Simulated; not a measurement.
```
Ti Al
1.0
     3.36389    0.00000    0.00000
     0.00000    3.36389    0.00000
     0.00000    0.00000    2.92725
Ti Al
1 1
Direct
  0.00000 0.00000 0.00000
  0.50000 0.50000 0.50000
```

Space group P4/mmm; a structure from a database of computed crystals, not necessarily the ambient phase; computed pressure about −5 GPa in this cell; computed without spin polarisation.

All numbers below come from DFT PBEsol, scalar-relativistic, plane waves, PAW.

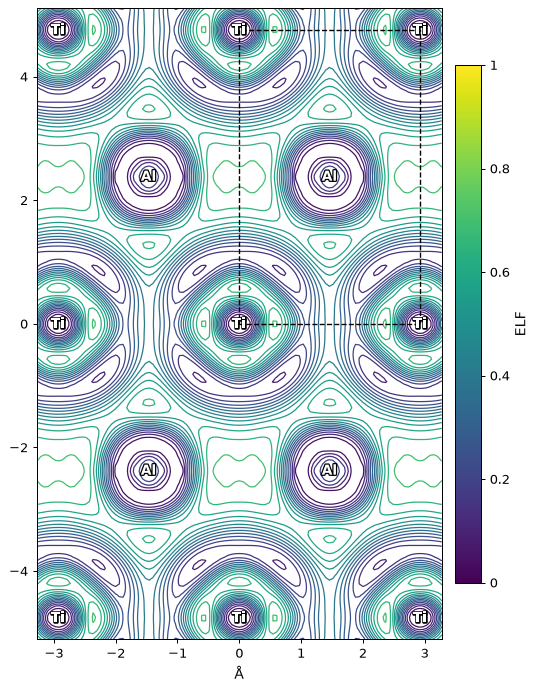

TiAl. ELF on the (110) plane of the conventional cell.

Describe what can be read from this map.

- The section cuts through Ti and Al sites.
- Ti–Al (2.79 Å): the ELF is about 0.30 at the midpoint.
- Al–Al (2.93 Å): the ELF peaks at about 0.70 between the atoms.
- Ti–Ti (2.93 Å): the ELF is about 0.40 at the midpoint.
- The features right at Ti lie inside the PAW spheres, where the map follows smoothed inner orbitals and isn't to be read closely.

Run time: the PBEsol single point behind this (2 atoms in its input) took 14 s of wall time on one thread of Arm Neoverse V2, with a peak memory of 0.46 GiB. The host was shared with other jobs. The program was a development build.
